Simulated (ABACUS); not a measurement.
**Band-structure run, with input and output: MoS$_{2}$ (part 1 of 2)**

System: MoS$_{2}$ (3 atoms in the cell).
Method: Kohn-Sham DFT of a periodic cell, PBEsol, SPMS ONCV 1.0 PBE, no spin polarisation (ABACUS 3.10.1).

The structure derives from an entry of the Crystallography Open Database. It belongs to a series of runs on one base structure; here: bands on the converged density.

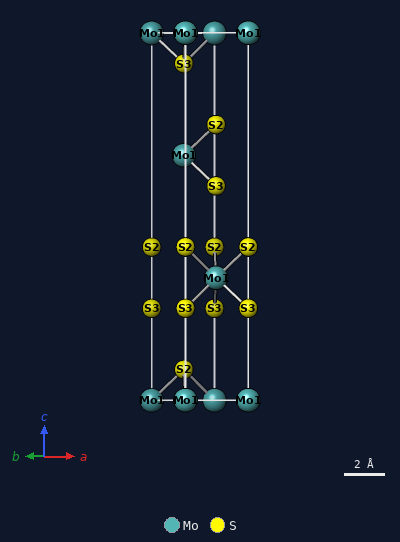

**Figure 1.** The input geometry (ball-and-stick view of the cell 3 times as large as that of the calculation, set on its symmetry axes, seen at an oblique angle; atoms are numbered from 1 in the order of the input). An atom can appear more than once, as a periodic image.

## The input
```
INPUT_PARAMETERS
suffix              MoS2
calculation         nscf
basis_type          pw
pseudo_dir          ./
symmetry            -1
dft_functional      pbesol
ecutwfc             81.0
pseudo_rcut         7
nspin               1
nbands              23
ks_solver           dav
smearing_method     fd
smearing_sigma      0.00367493
scf_thr             1e-08
scf_nmax            100
mixing_type         broyden
mixing_beta         0.7
init_chg            file
pw_diag_thr         1e-07
out_band            1
kpar                4
```

## File STRU
```
ATOMIC_SPECIES
Mo 95.9500 42_Mo_14_2.0_2.6_pbe_n_v1.0.upf
S 32.0600 16_S_6_1.8_1.9_pbe_n_v1.0.upf

LATTICE_CONSTANT
1.8897261246

LATTICE_VECTORS
1.5800000000 0.9122134253 6.1500000000
-1.5800000000 0.9122134253 6.1500000000
0.0000000000 -1.8244268506 6.1500000000

ATOMIC_POSITIONS
Direct

Mo
0.0
1
0.0000000000 0.0000000000 0.0000000000 1 1 1

S
0.0
2
0.4170000000 0.4170000000 0.4170000000 1 1 1
0.2500000000 0.2500000000 0.2500000000 1 1 1
```

## File KPT
```
K_POINTS
13
Line
0.00000000 0.00000000 0.00000000 10 // G
0.50000000 0.00000000 0.00000000 10 // L
0.50000000 0.18133401 -0.18133401 1 // B1
0.81866599 0.50000000 0.18133401 10 // B
0.50000000 0.50000000 0.50000000 10 // Z
0.00000000 0.00000000 0.00000000 10 // G
0.34066700 0.00000000 -0.34066700 1 // X
0.65933300 0.34066700 0.00000000 10 // Q
0.50000000 0.50000000 0.00000000 10 // F
0.65933300 0.65933300 0.18133401 10 // P1
0.50000000 0.50000000 0.50000000 1 // Z
0.50000000 0.00000000 0.00000000 10 // L
0.81866599 0.34066700 0.34066700 1 // P
```

Hardware: 4 threads of AMD EPYC (Zen 3), 64 GiB of memory available, shared host.

Launched with:
```bash
OMP_NUM_THREADS=1 mpirun -np 4 abacus > log
```

## What the program printed
```
ABACUS v3.10.1

               Atomic-orbital Based Ab-initio Computation at UStc

 ------------------------------------------------------------------------------------

 READING GENERAL INFORMATION
                           global_out_dir = OUT.MoS2/
                           global_in_card = INPUT
                               pseudo_dir = ./
                              orbital_dir =
                                    DSIZE = 4
                                    GSIZE = 1

 READING UNITCELL INFORMATION
                                    ntype = 2
                  lattice constant (Bohr) = 1.88973
              lattice constant (Angstrom) = 1

 READING ATOM TYPE 1
                               atom label = Mo
                      L=0, number of zeta = 1
                      L=1, number of zeta = 1
                      L=2, number of zeta = 1
             number of atom for this type = 1

 READING ATOM TYPE 2
                               atom label = S
                      L=0, number of zeta = 1
                      L=1, number of zeta = 1
                      L=2, number of zeta = 1
             number of atom for this type = 2

                        TOTAL ATOM NUMBER = 3
DIRECT COORDINATES
    atom                   x                   y                   z     mag                  vx                  vy                  vz
taud_Mo1            0.0000000000        0.0000000000        0.0000000000  0.0000        0.0000000000        0.0000000000        0.0000000000
taud_S1            0.4170000000        0.4170000000        0.4170000000  0.0000        0.0000000000        0.0000000000        0.0000000000
taud_S2            0.2500000000        0.2500000000        0.2500000000  0.0000        0.0000000000        0.0000000000        0.0000000000

                          Volume (Bohr^3) = 358.903
                             Volume (A^3) = 53.1838

 Lattice vectors: (Cartesian coordinate: in unit of a_0)
                +1.58           +0.912213               +6.15
                -1.58           +0.912213               +6.15
                   +0            -1.82443               +6.15
 Reciprocal vectors: (Cartesian coordinate: in unit of 2 pi/a_0)
            +0.316456           +0.182706          +0.0542005
            -0.316456           +0.182706          +0.0542005
                   +0           -0.365412          +0.0542005
 The esolver type has been set to : ksdft_pw

                PAO radial cut off (Bohr) = 7

 Read in pseudopotential file is 42_Mo_14_2.0_2.6_pbe_n_v1.0.upf
                     pseudopotential type = NC
          exchange-correlation functional = PBE
                 nonlocal core correction = 1
                        valence electrons = 14
                                     lmax = 2
                           number of zeta = 4
                     number of projectors = 6
                           L of projector = 0
                           L of projector = 0
                           L of projector = 1
                           L of projector = 1
                           L of projector = 2
                           L of projector = 2
 XC functional updated to : pbesol
          exchange-correlation functional = PBESOL
                PAO radial cut off (Bohr) = 7

 Read in pseudopotential file is 16_S_6_1.8_1.9_pbe_n_v1.0.upf
                     pseudopotential type = NC
          exchange-correlation functional = PBE
                 nonlocal core correction = 1
                        valence electrons = 6
                                     lmax = 2
                           number of zeta = 2
                     number of projectors = 6
                           L of projector = 0
                           L of projector = 0
                           L of projector = 1
                           L of projector = 1
                           L of projector = 2
                           L of projector = 2
 XC functional updated to : pbesol
          exchange-correlation functional = PBESOL
     initial pseudo atomic orbital number = 18

 SETUP THE ELECTRONS NUMBER
            electron number of element Mo = 14
      total electron number of element Mo = 14
             electron number of element S = 6
       total electron number of element S = 12
            AUTOSET number of electrons:  = 26
                           occupied bands = 13
                                   NBANDS = 23
                                   NLOCAL = 27

%%%%%%%%%%%%%%%%%%%%%%%%%%%%%%%%%%%%%%%%%%%%%%%%%%%%%%%%%%%%%%%%%%%%%%%%%%%%%%%%%%%%%%%%%%%%%%%%%%%%%%%%%%
 Warning: the number of valence electrons in pseudopotential > 6 for Mo: [Kr] 4d5 5s1
 Pseudopotentials with additional electrons can yield (more) accurate outcomes, but may be less efficient.
 If you're confident that your chosen pseudopotential is appropriate, you can safely ignore this warning.
%%%%%%%%%%%%%%%%%%%%%%%%%%%%%%%%%%%%%%%%%%%%%%%%%%%%%%%%%%%%%%%%%%%%%%%%%%%%%%%%%%%%%%%%%%%%%%%%%%%%%%%%%%

 SETUP THE PLANE WAVE BASIS
 energy cutoff for charge/potential (unit:Ry) = 324
            fft grid for charge/potential = [ 72, 72, 72 ]
                        fft grid division = [ 1, 1, 1 ]
        big fft grid for charge/potential = [ 72, 72, 72 ]
                                     nbxx = 373248
                                     nrxx = 373248

 SETUP PLANE WAVES FOR CHARGE/POTENTIAL
                    number of plane waves = 35353
                         number of sticks = 1811

 PARALLEL PW FOR CHARGE/POTENTIAL
     PROC   COLUMNS(POT)             PW
        1           1811          35353
 --------------- sum -------------------
        1           1811          35353
                            number of |g| = 2688
                                  max |g| = 29.2956
                                  min |g| = 0

----------- Double Check Mixing Parameters Begin ------------
mixing_type: broyden
mixing_beta: 0.7
mixing_gg0: 1
mixing_gg0_min: 0.1
mixing_ndim: 8
----------- Double Check Mixing Parameters End ------------

 SETUP K-POINTS
                                    nspin = 1
                                   nkstot = 94
K-POINTS DIRECT COORDINATES
 KPOINTS    DIRECT_X    DIRECT_Y    DIRECT_Z  WEIGHT
       1  0.00000000  0.00000000  0.00000000  1.0000
       2  0.05000000  0.00000000  0.00000000  1.0000
       3  0.10000000  0.00000000  0.00000000  1.0000
       4  0.15000000  0.00000000  0.00000000  1.0000
       5  0.20000000  0.00000000  0.00000000  1.0000
       6  0.25000000  0.00000000  0.00000000  1.0000
       7  0.30000000  0.00000000  0.00000000  1.0000
       8  0.35000000  0.00000000  0.00000000  1.0000
       9  0.40000000  0.00000000  0.00000000  1.0000
      10  0.45000000  0.00000000  0.00000000  1.0000
      11  0.50000000  0.00000000  0.00000000  1.0000
      12  0.50000000  0.01813340 -0.01813340  1.0000
      13  0.50000000  0.03626680 -0.03626680  1.0000
      14  0.50000000  0.05440020 -0.05440020  1.0000
      15  0.50000000  0.07253360 -0.07253360  1.0000
      16  0.50000000  0.09066700 -0.09066700  1.0000
      17  0.50000000  0.10880041 -0.10880041  1.0000
      18  0.50000000  0.12693381 -0.12693381  1.0000
      19  0.50000000  0.14506721 -0.14506721  1.0000
      20  0.50000000  0.16320061 -0.16320061  1.0000
      21  0.50000000  0.18133401 -0.18133401  1.0000
      22  0.81866599  0.50000000  0.18133401  1.0000
      23  0.78679939  0.50000000  0.21320061  1.0000
      24  0.75493279  0.50000000  0.24506721  1.0000
      25  0.72306619  0.50000000  0.27693381  1.0000
      26  0.69119959  0.50000000  0.30880041  1.0000
      27  0.65933299  0.50000000  0.34066701  1.0000
      28  0.62746640  0.50000000  0.37253360  1.0000
      29  0.59559980  0.50000000  0.40440020  1.0000
      30  0.56373320  0.50000000  0.43626680  1.0000
[... 64 further k points ...]

           k-point number in this process = 24
       minimum distributed K point number = 23

[... K-POINTS CARTESIAN COORDINATES: 24 rows ...]

[... K-POINTS DIRECT COORDINATES: 24 rows ...]

 SETUP PLANE WAVES FOR WAVE FUNCTIONS
     energy cutoff for wavefunc (unit:Ry) = 81
              fft grid for wave functions = [ 72, 72, 72 ]
                    number of plane waves = 5585
                         number of sticks = 529

 PARALLEL PW FOR WAVE FUNCTIONS
     PROC   COLUMNS(POT)             PW
        1            529           5585
 --------------- sum -------------------
        1            529           5585

 SETUP NONLOCAL PSEUDOPOTENTIALS IN PLANE WAVE BASIS
 Mo non-local projectors:
 projector 1 L=0
 projector 2 L=0
 projector 3 L=1
 projector 4 L=1
 projector 5 L=2
 projector 6 L=2
 S non-local projectors:
 projector 1 L=0
 projector 2 L=0
 projector 3 L=1
 projector 4 L=1
 projector 5 L=2
 projector 6 L=2
      TOTAL NUMBER OF NONLOCAL PROJECTORS = 54

 Init Non-Local PseudoPotential table :
 Init Non-Local-Pseudopotential done.

                                     npwx = 4442

 Make real space PAO into reciprocal space.
       max mesh points in Pseudopotential = 701
     dq(describe PAO in reciprocal space) = 0.01
                                    max q = 1084

 number of pseudo atomic orbitals for Mo is 4
WARNING: norm of atomic wavefunction # 3 of atomic type Mo is 0.999021, renormalized
WARNING: norm of atomic wavefunction # 4 of atomic type Mo is 0.98841, renormalized

 number of pseudo atomic orbitals for S is 2
WARNING: norm of atomic wavefunction # 1 of atomic type S is 0.999996, renormalized
WARNING: norm of atomic wavefunction # 2 of atomic type S is 0.999693, renormalized

 -------------------------------------------
 NONSELF-CONSISTENT
 -------------------------------------------
```
